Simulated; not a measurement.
# GaBHCl (triplet): correlated methods under varied settings at distance Ga2–Cl3 = 1.919 Å

Aim: run GaBHCl (triplet) at one geometry under a spread of methods and options, and see what each costs and gives.

Computed with an electronic-structure code, Gaussian basis. Level: the settings change from run to run.

40 further runs of the same task are left out: 1 for a known fault of the program, 34 that didn't finish, 5 set aside as unsound or not needed.

### 1 The geometry

The geometry derives from a PBE0/def2-TZVP stationary point (not a proven minimum). One bond is set to the value named and the two fragments are kept rigid. No spin-orbit coupling is included. The filled d shell of Ga may be among the frozen orbitals whatever the setting's name suggests; the logs give the count.

4 atoms, charge 0, spin multiplicity 3.

Atoms are counted from 1 here; the program's logs count them from 0.

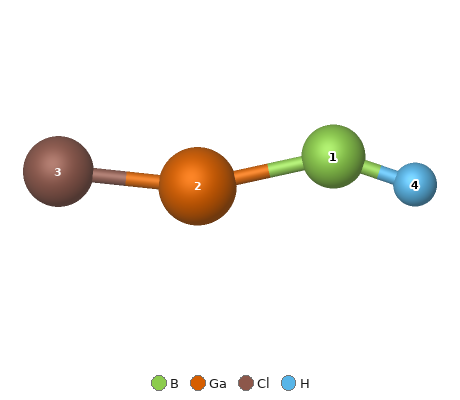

The structure; boron green, gallium orange, chlorine brown, hydrogen blue; atoms are numbered from 1 in the order of the file.

### 2 BCCD on ROHF/cc-pVDZ

File in.yaml:

```yaml
crystal:
  periodic: [false, false, false]
  atoms:
    - {symbol: B, position_ang: [0.000000, -0.347950, 2.238876]}
    - {symbol: Ga, position_ang: [0.000000, 0.093005, 0.381936]}
    - {symbol: Cl, position_ang: [0.000000, -0.077331, -1.529489]}
    - {symbol: H, position_ang: [0.000000, 0.018591, 3.364063]}
basis:
  gaussian: {orbitals: cc-pVDZ}
magnetization: {spin_polarized: false, initial_magnetization: 2}
correlation: {method: bccd, electrons: outside_noble_gas}
scf: {lower_state_search: full}
```

Started as:

```bash
$ dft run in.yaml --threads 1 --pin off --events-out ev --progress --plain --max-ram 2393MiB
```

Log (excerpt; [...] marks lines left out):

```text
Functional definition: HF
  name "HF"
  cite "Fock, Z. Phys. 61, 126 (1930) doi:10.1007/BF01340294"
  parent pbe
[...]
700 factors; integrals over basis functions are off by at most 6.0e-4 eV
[...]
mean field -65522.94026207 eV, -2407.9236415871 hartree, gradient 9.0e-6 eV, S^2 2.000000; 7 other end points of the search recorded, 0 dependent functions left out
determinant -65522.94026207 eV, -2407.9236415871 hartree, with singles and doubles -65530.49858332 eV, -2408.2014047698 hartree
determinant -65520.62950799 eV, -2407.8387229407 hartree, with singles and doubles -65527.90170947 eV, -2408.1059714159 hartree
20 core orbitals not correlated: weight in the atoms' cores, before any rotation towards them, 0.899 or more for the frozen orbitals, at most 0.096 for the correlated occupied ones
reference -65522.94026207 eV, -2407.9236415871 hartree; 8, 6 occupied and 36, 38 virtual orbitals, 700 factors
second order -6.62738588 eV of doubles, -0.06604509 eV of singles
cycle   1  -7.55400772 eV  change    4.3e-3 eV  update   4.7e-3
[...]
cycle   8  -7.55298294 eV  change   -1.5e-6 eV  update   1.3e-5
Total energy: -65530.49324501 eV, -2408.2012085904 hartree
```

Run time: 10 s. Hardware: 1 thread of AMD EPYC 7R43, shared host.

From the report: correlation -7.5530 eV; largest double amplitude 0.07.

### 3 CCSD on ROHF/6-31G*

in.yaml: that of step 2 with these lines changed.

```diff
@@ -8,5 +8,5 @@
 basis:
-  gaussian: {orbitals: cc-pVDZ}
+  gaussian: {orbitals: "6-31G*"}
 magnetization: {spin_polarized: false, initial_magnetization: 2}
-correlation: {method: bccd, electrons: outside_noble_gas}
-scf: {lower_state_search: full}
+hamiltonian: {pseudopotentials: {relativity: none}}
+correlation: {method: ccsd, electrons: outside_noble_gas}
```

The command is unchanged.

Log (excerpt; [...] marks lines left out):

```text
Functional definition: HF
  name "HF"
  cite "Fock, Z. Phys. 61, 126 (1930) doi:10.1007/BF01340294"
  parent pbe
[...]
648 factors; integrals over basis functions are off by at most 5.8e-4 eV
[...]
mean field -65515.47334078 eV, -2407.6492372910 hartree, gradient 1.9e-6 eV, S^2 2.000000; 1 other end points of the search recorded, 0 dependent functions left out
[...]
determinant -65515.47334078 eV, -2407.6492372910 hartree, with singles and doubles -65522.73397124 eV, -2407.9160605387 hartree
determinant -65513.23672154 eV, -2407.5670430499 hartree, with singles and doubles -65520.22997131 eV, -2407.8240402387 hartree
20 core orbitals not correlated: weight in the atoms' cores, before any rotation towards them, 0.875 or more for the frozen orbitals, at most 0.119 for the correlated occupied ones
reference -65515.47334078 eV, -2407.6492372910 hartree; 8, 6 occupied and 43, 45 virtual orbitals, 648 factors
second order -6.35931568 eV of doubles, -0.07005819 eV of singles
cycle   1  -7.26080704 eV  change   -1.8e-4 eV  update   6.8e-4
[...]
cycle   8  -7.26091055 eV  change    6.3e-6 eV  update   1.9e-6
Total energy: -65522.73425133 eV, -2407.9160708321 hartree
```

Run time: 7.5 s. Hardware: 1 thread of AMD EPYC 7R43, shared host.

From the report: correlation -7.2609 eV; T1 0.019; largest double amplitude 0.06.

### 4 CASSCF(4,5)/STO-3G

in.yaml: that of step 3 with these lines changed.

```diff
@@ -8,5 +8,5 @@
 basis:
-  gaussian: {orbitals: "6-31G*"}
+  gaussian: {orbitals: STO-3G}
 magnetization: {spin_polarized: false, initial_magnetization: 2}
-hamiltonian: {pseudopotentials: {relativity: none}}
-correlation: {method: ccsd, electrons: outside_noble_gas}
+correlation: {active_space: {window: {electrons: 4, orbitals: 5}}}
+scf: {lower_state_search: light}
```

Launched as before.

Log (excerpt; [...] marks lines left out):

```text
Functional definition: HF
  name "HF"
  cite "Fock, Z. Phys. 61, 126 (1930) doi:10.1007/BF01340294"
  parent pbe
[...]
349 factors; integrals over basis functions are off by at most 1.9e-4 eV
[...]
mean field -64773.57772574 eV, -2380.3850763130 hartree, gradient 1.3e-6 eV, S^2 2.000000; 18 other end points of the search recorded, 0 dependent functions left out
reference -64773.57772574 eV, -2380.3850763130 hartree; 28, 26 occupied and 5, 7 virtual orbitals, 349 factors
state -64774.98647909 eV, -2380.4368470438 hartree
Total energy: -64774.98647909 eV, -2380.4368470438 hartree
```

It took 8.5 s on 1 thread of AMD EPYC 7R43, shared host.

From the report: 100 determinants; active occupations 1.83, 1.00, 0.97, 0.16, 0.03.

### 5 CCSD/cc-pVDZ

in.yaml: that of step 4 with these lines changed.

```diff
@@ -8,5 +8,7 @@
 basis:
-  gaussian: {orbitals: STO-3G}
+  gaussian: {orbitals: cc-pVDZ}
 magnetization: {spin_polarized: false, initial_magnetization: 2}
-correlation: {active_space: {window: {electrons: 4, orbitals: 5}}}
-scf: {lower_state_search: light}
+hamiltonian: {xc: {name: PBE0}}
+correlation: {method: ccsd, electrons: valence}
+scf: {omitted_lower_state_checks: [cluster_reference]}
+output: {forces: true}
```

Launched as before.

Log (excerpt; [...] marks lines left out):

```text
Functional definition: PBE0
  name "PBE0"
  cite "Adamo & Barone, J. Chem. Phys. 110, 6158 (1999) doi:10.1063/1.478522"
  cite "Perdew, Burke & Ernzerhof, Phys. Rev. Lett. 77, 3865 (1996) doi:10.1103/PhysRevLett.77.3865"
  parent pbe
[...]
700 factors; integrals over basis functions are off by at most 6.0e-4 eV
[...]
mean field -65578.29514973 eV, -2409.9578961878 hartree, gradient 7.6e-6 eV, S^2 2.000000; 0 other end points of the search recorded, 0 dependent functions left out
15 core orbitals not correlated: weight in the atoms' cores, before any rotation towards them, 1.000 or more for the frozen orbitals, at most 0.000 for the correlated occupied ones
reference -65522.47164955 eV, -2407.9064203945 hartree; 13, 11 occupied and 36, 38 virtual orbitals, 700 factors
second order -7.59260956 eV of doubles, -0.40561466 eV of singles
cycle   1  -8.27407577 eV  change   -2.9e-1 eV  update   7.1e-2
[...]
cycle  14  -8.53347032 eV  change    7.0e-7 eV  update   6.4e-7
[...]
Total energy: -65531.00511987 eV, -2408.2200196446 hartree
Atom 0 at     0.000000    -0.347950     2.238876 Å, force    -0.000000    -0.009176    -0.010427 eV/Å
Atom 1 at     0.000000     0.093005     0.381936 Å, force     0.000000     0.473470     5.671253 eV/Å
Atom 2 at     0.000000    -0.077331    -1.529489 Å, force     0.000000    -0.491923    -6.044357 eV/Å
Atom 3 at     0.000000     0.018591     3.364063 Å, force     0.000000     0.027629     0.383531 eV/Å
Dipole moment:    -0.000000     0.117044    -0.317132 e Å
Checks for a lower state left out: cluster_reference
```

It took 19 s on 1 thread of AMD EPYC 7R43, shared host.

From the report: correlation -8.5335 eV; T1 0.015; largest double amplitude 0.07. The orbitals are Kohn-Sham ones, so correlation energy and T1 don't compare with those on Hartree-Fock orbitals.

### 6 MRCISD+Q(relaxed)(4,4)/STO-3G

File in.yaml:

```yaml
crystal:
  periodic: [false, false, false]
  atoms:
    - {symbol: B, position_ang: [0.000000, -0.347950, 2.238876]}
    - {symbol: Ga, position_ang: [0.000000, 0.093005, 0.381936]}
    - {symbol: Cl, position_ang: [0.000000, -0.077331, -1.529489]}
    - {symbol: H, position_ang: [0.000000, 0.018591, 3.364063]}
basis:
  gaussian: {orbitals: STO-3G}
magnetization: {spin_polarized: false, initial_magnetization: 2}
correlation: {method: fic_mrcisd_q_relaxed, electrons: outside_noble_gas, active_space: {window: {electrons: 4, orbitals: 4}, states: [{multiplicity: 3, weights: [0.5, 1, 0.5, 0.5]}, {multiplicity: 5, weights: [1]}], root: 2}}
```

Launched as before.

Log:

```text
Functional definition: HF
  name "HF"
  cite "Fock, Z. Phys. 61, 126 (1930) doi:10.1007/BF01340294"
  parent pbe
  exchange = exact_x
  correlation = 0
486 factors; integrals over basis functions are off by at most 4.9e-8 eV
mean field evaluation 1: about -64771.6596 eV, gradient 1.6e1 eV
mean field evaluation 2: about -64771.6810 eV, gradient 1.6e1 eV
mean field evaluation 4: about -64773.1759 eV, gradient 3.2e0 eV
mean field evaluation 8: about -64773.2758 eV, gradient 2.0e-1 eV
mean field evaluation 16: about -64773.2898 eV, gradient 2.8e-6 eV
mean field evaluation 32: about -64766.4126 eV, gradient 4.4e1 eV
mean field evaluation 64: about -64773.4193 eV, gradient 1.8e-3 eV
mean field evaluation 96: about -64773.2898 eV, gradient 1.8e-6 eV
mean field evaluation 128: about -64773.5778 eV, gradient 4.0e-2 eV
mean field evaluation 160: about -64773.2898 eV, gradient 1.7e-2 eV
mean field evaluation 192: about -64773.5727 eV, gradient 1.1e-1 eV
mean field evaluation 224: about -64773.2703 eV, gradient 4.5e-2 eV
mean field -64773.57798128 eV, -2380.3850857041 hartree, gradient 2.0e-6 eV, S^2 2.000000; 18 other end points of the search recorded, 0 dependent functions left out
reference -64773.57798128 eV, -2380.3850857041 hartree; 28, 26 occupied and 5, 7 virtual orbitals, 486 factors
state -64774.59696494 eV, -2380.4225326630 hartree
state -64773.14725594 eV, -2380.3692568398 hartree
state -64772.50155395 eV, -2380.3455277293 hartree
state -64771.44397901 eV, -2380.3066625672 hartree
contracted CI cycle   1: correlation 0.00000000 eV, 0.0000000000 hartree, residual 8.26e0 eV
contracted CI cycle   2: correlation -1.87569862 eV, -0.0689306531 hartree, residual 2.05e0 eV
contracted CI cycle   3: correlation -2.02239667 eV, -0.0743217069 hartree, residual 9.21e-1 eV
contracted CI cycle   4: correlation -2.06048612 eV, -0.0757214682 hartree, residual 5.01e-1 eV
contracted CI cycle   5: correlation -2.07252978 eV, -0.0761640648 hartree, residual 2.69e-1 eV
contracted CI cycle   6: correlation -2.07584404 eV, -0.0762858612 hartree, residual 1.09e-1 eV
contracted CI cycle   7: correlation -2.07629119 eV, -0.0763022939 hartree, residual 4.40e-2 eV
contracted CI cycle   8: correlation -2.07635603 eV, -0.0763046767 hartree, residual 1.70e-2 eV
contracted CI cycle   9: correlation -2.07636674 eV, -0.0763050704 hartree, residual 8.11e-3 eV
contracted CI cycle  10: correlation -2.07636925 eV, -0.0763051627 hartree, residual 4.52e-3 eV
contracted CI cycle  11: correlation -2.07636998 eV, -0.0763051895 hartree, residual 2.13e-3 eV
contracted CI cycle  12: correlation -2.07637016 eV, -0.0763051958 hartree, residual 8.69e-4 eV
state -64774.59696494 eV, -2380.4225326630 hartree; corrected -64776.86611790 eV, -2380.5059224958 hartree
contracted CI cycle   1: correlation 0.00000000 eV, 0.0000000000 hartree, residual 9.12e0 eV
contracted CI cycle   2: correlation -2.48549734 eV, -0.0913403426 hartree, residual 2.68e0 eV
contracted CI cycle   3: correlation -2.93639906 eV, -0.1079106750 hartree, residual 1.41e0 eV
contracted CI cycle   4: correlation -3.02429951 eV, -0.1111409571 hartree, residual 6.07e-1 eV
contracted CI cycle   5: correlation -3.03796750 eV, -0.1116432464 hartree, residual 2.28e-1 eV
contracted CI cycle   6: correlation -3.04010802 eV, -0.1117219091 hartree, residual 8.53e-2 eV
contracted CI cycle   7: correlation -3.04044363 eV, -0.1117342427 hartree, residual 3.89e-2 eV
contracted CI cycle   8: correlation -3.04050348 eV, -0.1117364419 hartree, residual 1.64e-2 eV
contracted CI cycle   9: correlation -3.04051372 eV, -0.1117368184 hartree, residual 6.81e-3 eV
contracted CI cycle  10: correlation -3.04051548 eV, -0.1117368829 hartree, residual 2.61e-3 eV
contracted CI cycle  11: correlation -3.04051573 eV, -0.1117368920 hartree, residual 1.06e-3 eV
contracted CI cycle  12: correlation -3.04051577 eV, -0.1117368935 hartree, residual 4.35e-4 eV
contracted CI cycle  13: correlation -3.04051577 eV, -0.1117368937 hartree, residual 1.81e-4 eV
state -64773.14725594 eV, -2380.3692568398 hartree; corrected -64776.80459383 eV, -2380.5036615282 hartree
contracted CI cycle   1: correlation 0.00000000 eV, 0.0000000000 hartree, residual 7.68e0 eV
contracted CI cycle   2: correlation -1.62277265 eV, -0.0596357949 hartree, residual 1.62e0 eV
contracted CI cycle   3: correlation -1.71895294 eV, -0.0631703556 hartree, residual 5.68e-1 eV
contracted CI cycle   4: correlation -1.72842505 eV, -0.0635184490 hartree, residual 2.93e-1 eV
contracted CI cycle   5: correlation -1.73343810 eV, -0.0637026752 hartree, residual 2.43e-1 eV
contracted CI cycle   6: correlation -1.74840002 eV, -0.0642525155 hartree, residual 8.49e-1 eV
contracted CI cycle   7: correlation -1.72983827 eV, -0.0635703840 hartree, residual 2.77e-1 eV
contracted CI cycle   8: correlation -1.73315096 eV, -0.0636921229 hartree, residual 1.48e-1 eV
contracted CI cycle   9: correlation -1.73444084 eV, -0.0637395251 hartree, residual 1.07e-1 eV
contracted CI cycle  10: correlation -1.73486540 eV, -0.0637551274 hartree, residual 8.17e-2 eV
contracted CI cycle  11: correlation -1.73518841 eV, -0.0637669977 hartree, residual 5.10e-2 eV
contracted CI cycle  12: correlation -1.73530609 eV, -0.0637713227 hartree, residual 2.77e-2 eV
contracted CI cycle  13: correlation -1.73537762 eV, -0.0637739512 hartree, residual 3.51e-2 eV
contracted CI cycle  14: correlation -1.73526265 eV, -0.0637697260 hartree, residual 4.00e-2 eV
contracted CI cycle  15: correlation -1.73530564 eV, -0.0637713061 hartree, residual 1.75e-2 eV
contracted CI cycle  16: correlation -1.73531574 eV, -0.0637716771 hartree, residual 1.06e-2 eV
contracted CI cycle  17: correlation -1.73532051 eV, -0.0637718526 hartree, residual 5.33e-3 eV
contracted CI cycle  18: correlation -1.73532170 eV, -0.0637718963 hartree, residual 2.72e-3 eV
contracted CI cycle  19: correlation -1.73532200 eV, -0.0637719071 hartree, residual 1.40e-3 eV
state -64772.50155395 eV, -2380.3455277293 hartree; corrected -64774.36060235 eV, -2380.4138464980 hartree
contracted CI cycle   1: correlation -0.00000000 eV, -0.0000000000 hartree, residual 7.69e0 eV
contracted CI cycle   2: correlation -1.66234360 eV, -0.0610900006 hartree, residual 1.70e0 eV
contracted CI cycle   3: correlation -1.78329576 eV, -0.0655349103 hartree, residual 1.32e0 eV
contracted CI cycle   4: correlation -1.85385364 eV, -0.0681278648 hartree, residual 1.21e0 eV
contracted CI cycle   5: correlation -1.77734079 eV, -0.0653160695 hartree, residual 1.01e0 eV
contracted CI cycle   6: correlation -1.82447978 eV, -0.0670483953 hartree, residual 6.35e-1 eV
contracted CI cycle   7: correlation -1.83794222 eV, -0.0675431309 hartree, residual 5.76e-1 eV
contracted CI cycle   8: correlation -1.87298020 eV, -0.0688307526 hartree, residual 1.12e0 eV
contracted CI cycle   9: correlation -1.84457802 eV, -0.0677869920 hartree, residual 4.85e-1 eV
contracted CI cycle  10: correlation -1.85213905 eV, -0.0680648547 hartree, residual 3.37e-1 eV
contracted CI cycle  11: correlation -1.85700604 eV, -0.0682437132 hartree, residual 2.23e-1 eV
contracted CI cycle  12: correlation -1.84823425 eV, -0.0679213559 hartree, residual 1.12e0 eV
contracted CI cycle  13: correlation -1.85705646 eV, -0.0682455660 hartree, residual 1.72e-1 eV
contracted CI cycle  14: correlation -1.85829144 eV, -0.0682909507 hartree, residual 1.11e-1 eV
contracted CI cycle  15: correlation -1.85893873 eV, -0.0683147381 hartree, residual 8.53e-2 eV
contracted CI cycle  16: correlation -1.85823555 eV, -0.0682888968 hartree, residual 1.90e-1 eV
contracted CI cycle  17: correlation -1.85867513 eV, -0.0683050513 hartree, residual 5.93e-2 eV
contracted CI cycle  18: correlation -1.85883242 eV, -0.0683108313 hartree, residual 3.77e-2 eV
contracted CI cycle  19: correlation -1.85893237 eV, -0.0683145046 hartree, residual 4.15e-2 eV
contracted CI cycle  20: correlation -1.85880424 eV, -0.0683097960 hartree, residual 4.98e-2 eV
contracted CI cycle  21: correlation -1.85886740 eV, -0.0683121168 hartree, residual 1.91e-2 eV
contracted CI cycle  22: correlation -1.85888159 eV, -0.0683126386 hartree, residual 1.99e-2 eV
contracted CI cycle  23: correlation -1.85893806 eV, -0.0683147138 hartree, residual 6.63e-2 eV
contracted CI cycle  24: correlation -1.85888344 eV, -0.0683127063 hartree, residual 1.34e-2 eV
contracted CI cycle  25: correlation -1.85888878 eV, -0.0683129026 hartree, residual 8.08e-3 eV
contracted CI cycle  26: correlation -1.85889229 eV, -0.0683130317 hartree, residual 9.25e-3 eV
contracted CI cycle  27: correlation -1.85888883 eV, -0.0683129046 hartree, residual 1.19e-2 eV
contracted CI cycle  28: correlation -1.85889216 eV, -0.0683130269 hartree, residual 5.27e-3 eV
contracted CI cycle  29: correlation -1.85889334 eV, -0.0683130703 hartree, residual 4.75e-3 eV
contracted CI cycle  30: correlation -1.85889619 eV, -0.0683131749 hartree, residual 1.18e-2 eV
contracted CI cycle  31: correlation -1.85889367 eV, -0.0683130823 hartree, residual 5.25e-3 eV
contracted CI cycle  32: correlation -1.85889426 eV, -0.0683131042 hartree, residual 3.39e-3 eV
contracted CI cycle  33: correlation -1.85889476 eV, -0.0683131223 hartree, residual 2.10e-3 eV
contracted CI cycle  34: correlation -1.85884756 eV, -0.0683113878 hartree, residual 3.83e-1 eV
contracted CI cycle  35: correlation -1.85889467 eV, -0.0683131193 hartree, residual 2.28e-3 eV
contracted CI cycle  36: correlation -1.85889483 eV, -0.0683131250 hartree, residual 9.81e-4 eV
contracted CI cycle  37: correlation -1.85889486 eV, -0.0683131263 hartree, residual 1.09e-3 eV
contracted CI cycle  38: correlation -1.85889470 eV, -0.0683131204 hartree, residual 3.93e-3 eV
contracted CI cycle  39: correlation -1.85889486 eV, -0.0683131261 hartree, residual 5.21e-4 eV
contracted CI cycle  40: correlation -1.85889487 eV, -0.0683131264 hartree, residual 3.13e-4 eV
contracted CI cycle  41: correlation -1.85889487 eV, -0.0683131266 hartree, residual 4.73e-4 eV
contracted CI cycle  42: correlation -1.85889487 eV, -0.0683131264 hartree, residual 3.93e-4 eV
contracted CI cycle  43: correlation -1.85889487 eV, -0.0683131266 hartree, residual 1.89e-4 eV
state -64771.44397901 eV, -2380.3066625672 hartree; corrected -64773.53360424 eV, -2380.3834548777 hartree
state -64772.76170917 eV, -2380.3550882571 hartree
contracted CI cycle   1: correlation 0.00000000 eV, 0.0000000000 hartree, residual 7.68e0 eV
contracted CI cycle   2: correlation -1.62702659 eV, -0.0597921242 hartree, residual 1.63e0 eV
contracted CI cycle   3: correlation -1.72337037 eV, -0.0633326929 hartree, residual 5.31e-1 eV
contracted CI cycle   4: correlation -1.73391380 eV, -0.0637201568 hartree, residual 2.19e-1 eV
contracted CI cycle   5: correlation -1.73676206 eV, -0.0638248285 hartree, residual 1.50e-1 eV
contracted CI cycle   6: correlation -1.73811037 eV, -0.0638743778 hartree, residual 1.15e-1 eV
contracted CI cycle   7: correlation -1.73871660 eV, -0.0638966564 hartree, residual 6.23e-2 eV
contracted CI cycle   8: correlation -1.73886912 eV, -0.0639022616 hartree, residual 2.86e-2 eV
contracted CI cycle   9: correlation -1.73889370 eV, -0.0639031649 hartree, residual 1.21e-2 eV
contracted CI cycle  10: correlation -1.73889858 eV, -0.0639033443 hartree, residual 5.71e-3 eV
contracted CI cycle  11: correlation -1.73889979 eV, -0.0639033886 hartree, residual 2.76e-3 eV
contracted CI cycle  12: correlation -1.73890009 eV, -0.0639033996 hartree, residual 1.49e-3 eV
state -64772.76170917 eV, -2380.3550882571 hartree; corrected -64774.62570079 eV, -2380.4235886856 hartree
Total energy: -64774.36060235 eV, -2380.4138464980 hartree
```

It took 12 s on 1 thread of AMD EPYC 7R43, shared host.

From the report: 18 determinants; active occupations (of the averaged states) 1.27, 1.11, 1.00, 0.61.

(Part 1 of 2 ends here.)
